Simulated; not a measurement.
Single-point calculation, with input and output: MnHg

System: MnHg (P4/mmm, 2 atoms in the cell).
Method: DFT, PBE, all-electron LAPW, scalar-relativistic, spin-polarised.

The structure derives from an entry of the Crystallography Open Database. It belongs to a series of runs on one base structure; here: collinear moments without spin-orbit coupling, LAPW. Figures and captions count atoms from 1; the log counts them from 0 in places.

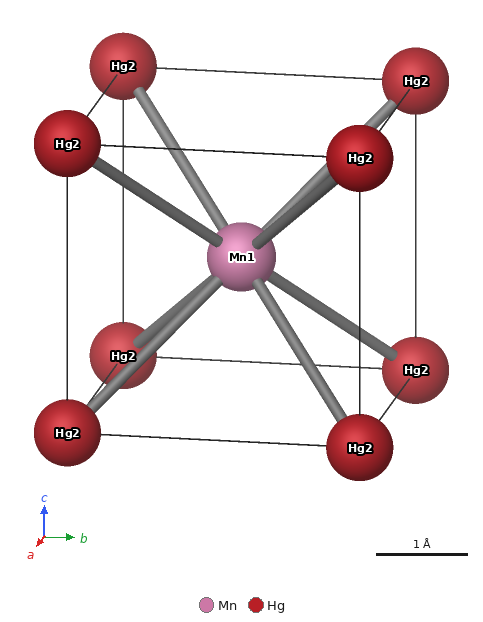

*The structure as given in the input (ball-and-stick view of the cell of the calculation, seen slightly off an axis; atoms are numbered from 1 in the order of the input).*

**Results in brief**

| quantity | value |
| --- | --- |
| outcome | converged |
| space group (tolerance 0.01 Å) | P4/mmm (123) |
| electrons in bands (core shells apart) | 59 |
| free energy | −565357.2985 eV |
| Fermi energy | 18.761 eV |
| net moment of the cell | 3.79 μB |
| integrated absolute moment | 4.08 μB |
| hardware | 4 threads of Arm Neoverse N1, 16 GiB of memory available, shared host |
| wall time | 37 s (CPU time 2.3 min) |
| peak memory | 0.81 GiB |

**Remarks**

Spin–orbit coupling is left out, which matters for Hg.

**Input file**
```yaml
crystal:
  lattice:
    - [3.288, 0.0, 0.0]
    - [0.0, 3.288, 0.0]
    - [0.0, 0.0, 3.313]
  atoms:
    - { symbol: Mn, position: [0.5, 0.5, 0.5], spin: 3.8 }
    - { symbol: Hg, position: [0.0, 0.0, 0.0] }
magnetization:
  spin_polarized: true
kpoints:
  mp_grid: { grid: [9, 9, 9] }
scf:
  occupations: { method: fermi_dirac, width: 0.05 }
  convergence: { dr2_threshold: 1.0e-09 }
  lower_state_search: "off"
hamiltonian:
  xc: pbe
  pseudopotentials: { kind: all_electron, lapw: { basis_error: 0.00025 } }
output:
  eigenvalues: false
checkpoint:
  write: state
  compress: false
  write_every: 100000
```

Run as:
```bash
dft run input.yaml --threads 4 --pin off --max-ram 7168MiB --backend cpu --events-out ev --progress --plain --runs-dir out
```

**Output**
```
settings of this run that can trade accuracy for cost: output.eigenvalues: false. Do not mix this run's numbers with those of runs without the same settings; the input reference describes each key
LAPW: plane waves up to 8.475 Å⁻¹, error target 2.5e-4 eV per atom; small_component_spin mean_spin; Mn in spheres of 1.385 Å, 15 of its electrons in bands, Dirac shells []; Hg in spheres of 1.470 Å, 44 of its electrons in bands, Dirac shells [] (how accurate: hamiltonian.pseudopotentials.lapw.basis_error, Limitations)
Engine: dft, aarch64-unknown-linux-gnu
Pseudopotentials: kind: all_electron
Pseudopotential: Mn, LAPW, valence charge 15, lapw/all_electron/scalar/gaussian/Mn, Koelling and Harmon's equation, gaussian nucleus
Pseudopotential: Hg, LAPW, valence charge 44, lapw/all_electron/scalar/gaussian/Hg, Koelling and Harmon's equation, gaussian nucleus
Functional definition: PBE
  parameter kappa = 0.804
  parameter beta = 0.06672455060314922
  exchange = pbe_x(kappa = kappa, mu = beta*pi^2/3)
  correlation = pbe_c(beta = beta)
Crystal: 2 atoms, lattice volume = 35.817 Å³
Basis set: ecut = 273.62528059567234 eV, 365 PW (Γ), exchange–correlation at level 2
Bands: 38, of which v1, the nominal top of the filled ones, is band 30 counted from 1 (29 counted from 0)
Symmetry: 16 space group operations
Space group: P4/mmm (ITA 123), of the structure as read, at distance tolerance 3.3e-5 Å
Magnetic group: BNS 123.339 (UNI 999), of the structure as read, at distance tolerance 3.3e-5 Å
k-points: 75 of 729
Non-local potential: Mn, projectors of the file, none
Non-local potential: Hg, projectors of the file, none
Initial density: superposition of atomic densities (chi_scale 0.1, normalization cell)
Starting moments: Σ|m| = 3.8 μB on 1 of 2 sites
Initial wavefunctions: plane waves of lowest kinetic energy (no species holds an atomic orbital)
Functional: x = pbe(κ = 0.804, μ = 0.2195149727645171), c = pbe(β = 0.06672455060314922)
iter 1 solved again at ethr=2.76e-3 eV; its pass at ethr=1.00e-1 eV (dr2=1.63e0 eV) is discarded
SCF iter   1: F=—  HF=-565358.325287 eV  |F-HF|=—  |Δ(HF+E_count)|=         —  Δρ=2.61e-2 (↑2.25e-2 ↓2.61e-2)  dr2=1.63e0  dr2_m=1.14e-2  M=3.399 μB ∫|m|=3.589 μB  β_m=0.30  ethr=2.76e-3  ⟨swp⟩=2.0  Hψ=34110  notcnv=0
preconditioner: auto → Kerker (q_TF=auto, 2.965 Å⁻¹)  [metal: Δε(μ)=0.010 eV  Ē_g=11.701 eV  σ=0.050 eV  W_gap=0.05  n_scr=18 (ndim 8)  ℏωp=27.0 eV  f_vac=0.000  D(μ)=3.22/eV (n_scr^D=32)]
spin=Collinear: Kerker preconditioning applied to the charge; magnetization (m = ρ↑ − ρ↓) channel mixes plain (no charge-response kernel on spin).
iter 2 solved again at ethr=9.03e-5 eV; its pass at ethr=2.76e-3 eV (dr2=5.33e-2 eV) is discarded
SCF iter   2: F=—  HF=-565357.541547 eV  |F-HF|=—  |Δ(HF+E_count)|=   7.84e-1  Δρ=1.11e-2 (↑6.12e-3 ↓1.11e-2)  dr2=5.32e-2  dr2_m=8.60e-3  M=3.764 μB ∫|m|=3.953 μB  β_m=1.00  ethr=9.03e-5  ⟨swp⟩=2.0  Hψ=28521  notcnv=0
SCF iter   3: F=—  HF=-565357.321046 eV  |F-HF|=—  |Δ(HF+E_count)|=   2.21e-1  Δρ=6.08e-3 (↑6.08e-3 ↓5.50e-3)  dr2=8.13e-2  dr2_m=6.58e-4  M=3.762 μB ∫|m|=4.010 μB  β_m=1.00  ethr=9.03e-5  ⟨swp⟩=2.6  Hψ=17602  notcnv=0
SCF iter   4: F=—  HF=-565357.303780 eV  |F-HF|=—  |Δ(HF+E_count)|=         —  Δρ=4.02e-3 (↑4.02e-3 ↓3.53e-3)  dr2=3.93e-2  dr2_m=1.49e-4  M=3.770 μB ∫|m|=4.039 μB  β_m=0.30  ethr=9.03e-5  ⟨swp⟩=2.0  Hψ=14845  notcnv=0
Mixer restart at iter 4: flushing history
the basis was enlarged: its passes take 834.9 KiB over the memory plan, 4 of 4 planned eigensolver slots
spin-set hold released at iteration 4 (site moments contracting): the magnetisation degrees of freedom join the quasi-Newton model from the next iteration; the mixer history was flushed
SCF iter   5: F=—  HF=-565357.300197 eV  |F-HF|=—  |Δ(HF+E_count)|=   3.58e-3  Δρ=3.15e-3 (↑3.15e-3 ↓2.76e-3)  dr2=2.19e-2  dr2_m=1.42e-4  M=3.777 μB ∫|m|=4.049 μB  β_m=0.62  ethr=6.66e-5  ⟨swp⟩=2.0  Hψ=14347  notcnv=0
SCF iter   6: F=—  HF=-565357.306539 eV  |F-HF|=—  |Δ(HF+E_count)|=   6.34e-3  Δρ=2.76e-3 (↑2.76e-3 ↓2.59e-3)  dr2=2.36e-2  dr2_m=1.63e-5  M=3.773 μB ∫|m|=4.049 μB  β_m=0.52  ethr=3.72e-5  ⟨swp⟩=2.0  Hψ=15387  notcnv=0
SCF iter   7: F=—  HF=-565357.298213 eV  |F-HF|=—  |Δ(HF+E_count)|=   8.33e-3  Δρ=6.51e-4 (↑6.51e-4 ↓5.62e-4)  dr2=7.32e-4  dr2_m=8.80e-6  M=3.793 μB ∫|m|=4.076 μB  β_m=0.70  ethr=3.72e-5  ⟨swp⟩=2.0  Hψ=15610  notcnv=0
SCF iter   8: F=—  HF=-565357.298743 eV  |F-HF|=—  |Δ(HF+E_count)|=   5.30e-4  Δρ=3.89e-4 (↑2.92e-4 ↓3.89e-4)  dr2=3.51e-4  dr2_m=1.84e-6  M=3.793 μB ∫|m|=4.078 μB  β_m=0.58  ethr=1.24e-6  ⟨swp⟩=2.0  Hψ=16100  notcnv=0
SCF iter   9: F=—  HF=-565357.298514 eV  |F-HF|=—  |Δ(HF+E_count)|=   2.29e-4  Δρ=2.74e-4 (↑2.13e-4 ↓2.74e-4)  dr2=1.67e-4  dr2_m=7.15e-7  M=3.794 μB ∫|m|=4.078 μB  β_m=0.79  ethr=5.95e-7  ⟨swp⟩=2.0  Hψ=16100  notcnv=0
SCF iter  10: F=—  HF=-565357.298502 eV  |F-HF|=—  |Δ(HF+E_count)|=   1.25e-5  Δρ=9.84e-5 (↑8.13e-5 ↓9.84e-5)  dr2=2.73e-5  dr2_m=4.52e-8  M=3.794 μB ∫|m|=4.078 μB  β_m=0.84  ethr=2.83e-7  ⟨swp⟩=2.0  Hψ=16100  notcnv=0
SCF iter  11: F=—  HF=-565357.298494 eV  |F-HF|=—  |Δ(HF+E_count)|=   7.91e-6  Δρ=1.71e-5 (↑1.60e-5 ↓1.71e-5)  dr2=3.96e-7  dr2_m=5.53e-9  M=3.795 μB ∫|m|=4.079 μB  β_m=0.90  ethr=4.62e-8  ⟨swp⟩=2.0  Hψ=16100  notcnv=0
SCF iter  12: F=—  HF=-565357.298494 eV  |F-HF|=—  |Δ(HF+E_count)|=   2.20e-7  Δρ=9.12e-6 (↑8.35e-6 ↓9.12e-6)  dr2=1.31e-7  dr2_m=4.92e-10  M=3.795 μB ∫|m|=4.079 μB  β_m=0.90  ethr=6.71e-10  ⟨swp⟩=2.1  Hψ=16122  notcnv=0
SCF iter  13: F=—  HF=-565357.298494 eV  |F-HF|=—  |Δ(HF+E_count)|=   2.58e-8  Δρ=5.11e-6 (↑4.55e-6 ↓5.11e-6)  dr2=5.33e-8  dr2_m=4.35e-10  M=3.795 μB ∫|m|=4.079 μB  β_m=0.94  ethr=2.22e-10  ⟨swp⟩=2.5  Hψ=16246  notcnv=0
SCF iter  14: F=—  HF=-565357.298494 eV  |F-HF|=—  |Δ(HF+E_count)|=   2.71e-8  Δρ=8.58e-7 (↑8.06e-7 ↓8.58e-7)  dr2=9.86e-10  dr2_m=3.01e-11  M=3.795 μB ∫|m|=4.079 μB  β_m=0.81  ethr=9.04e-11  ⟨swp⟩=2.0  Hψ=16100  notcnv=0
SCF iter  15: F=-565357.298494 eV  HF=-565357.298494 eV  |F-HF|=3.49e-10  |Δ(HF+E_count)|=   1.05e-9  Δρ=3.90e-7 (↑3.90e-7 ↓3.32e-7)  dr2=2.35e-10  dr2_m=1.68e-12  M=3.795 μB ∫|m|=4.079 μB  ethr=7.99e-12 (applied; sched 1.67e-12)  ⟨swp⟩=2.0  Hψ=16100  notcnv=0
SCF 1 converged in 15 iterations: F = -565357.298494 eV  dr2 = 2.35e-10
```

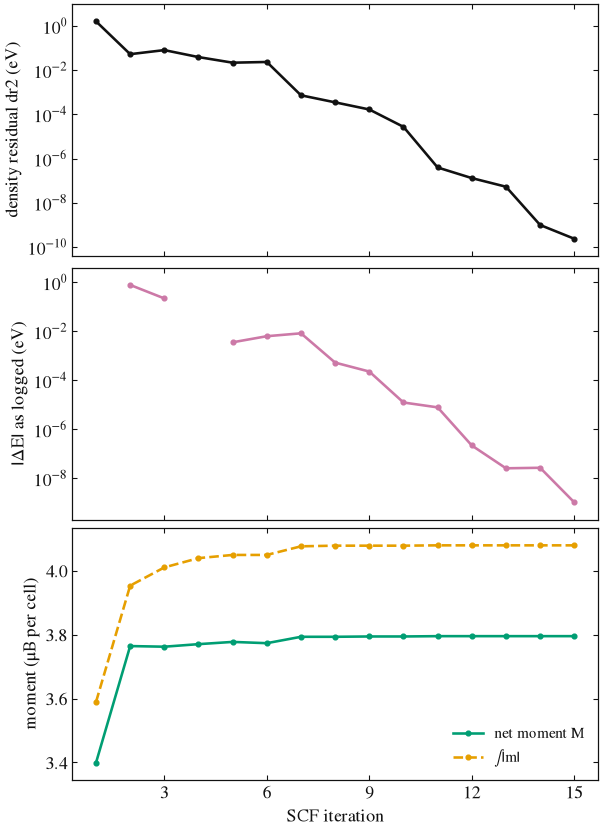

*Convergence of the self-consistent field: density residual dr2, size of the energy change and magnetic moment against the SCF iteration.*

The residual falls almost steadily, with no more than small rises. The net moment goes from 3.4 to 3.8 μB per cell.

```
SCF converged after 15 iterations
Magnetization: 3.7949 μB (31.3975 up, 27.6025 down)
Absolute magnetization: 4.0786 μB (∫|ρ↑−ρ↓|)
Spin contamination: 0.1476 ħ² per cell (⟨S²⟩ above its minimum at these occupations)
Per-site moments (μB) at R_I (Å): [(3.8468714466951717, 1.3845004332013235), (-0.06642128956834625, 1.4702261749219554)]
Free energy (F): -565357.298494 eV
Harris-Foulkes:  -565357.298494 eV  (|F-HF|=3.49e-10)
Internal energy: -565357.282737 eV  (E = F + TS)
E sigma→0 (E₀):  -565357.290615 eV
Entropy (-TS):   -0.015757 eV (-7.878 meV/atom)
Fermi energy:    18.761321 eV
--- Per-component energies (eV) ---
  E_band       = -4826.092374
  E_kinetic    = 642659.279823
  E_xc         = -11561.073297
  E_electrostatic = -1196455.489263  (all electrons and nuclei)
  E_smearing   = -0.015757  (= −TS)
  E_closure    = 0.000000  (closes the sum)
  E_atoms      = -565348.408731  (free atoms, spherical and without spin; not in F)
  Σ components = -565357.298494   (vs F -565357.298494, Δ=0.00e0)
  Basis errors (estimates in eV, not in F): energy 7.3e-5 per atom: plane waves 5.8e-5 (3.0e-5 summed), levels above the bands 1.5e-61, relativity 3.2e-9, radial functions 1.5e-5, core shells 3.1e-9; eigenvalues (radial functions only) 9.1e-7; not estimated: angular momenta, meshes, grids; target (lapw.basis_error) 2.5e-4; muffin-tin radii Mn 1.385 Å, Hg 1.470 Å
settings of this run that can trade accuracy for cost: output.eigenvalues: false. Do not mix this run's numbers with those of runs without the same settings; the input reference describes each key
```

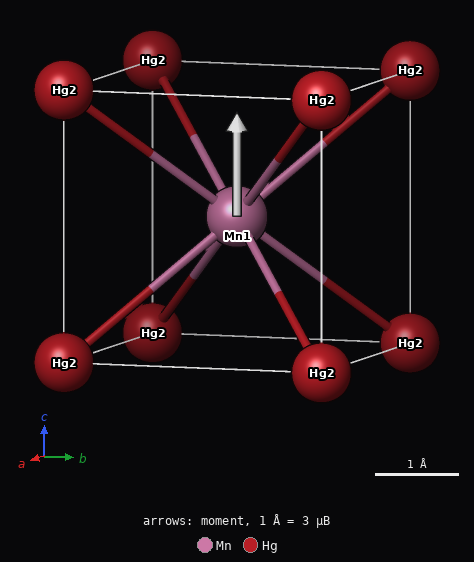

*Magnetic moments of the sites as white arrows (ball-and-stick view of the cell of the calculation, seen slightly off an axis; atoms are numbered from 1 in the order of the input); small moments hardly show. The run is collinear, so the axis drawn is arbitrary.*

Site moments: Mn1 (3.85 μB); Hg2 (−0.07 μB). They are counted near the atoms and needn't add up to the moment of the cell.
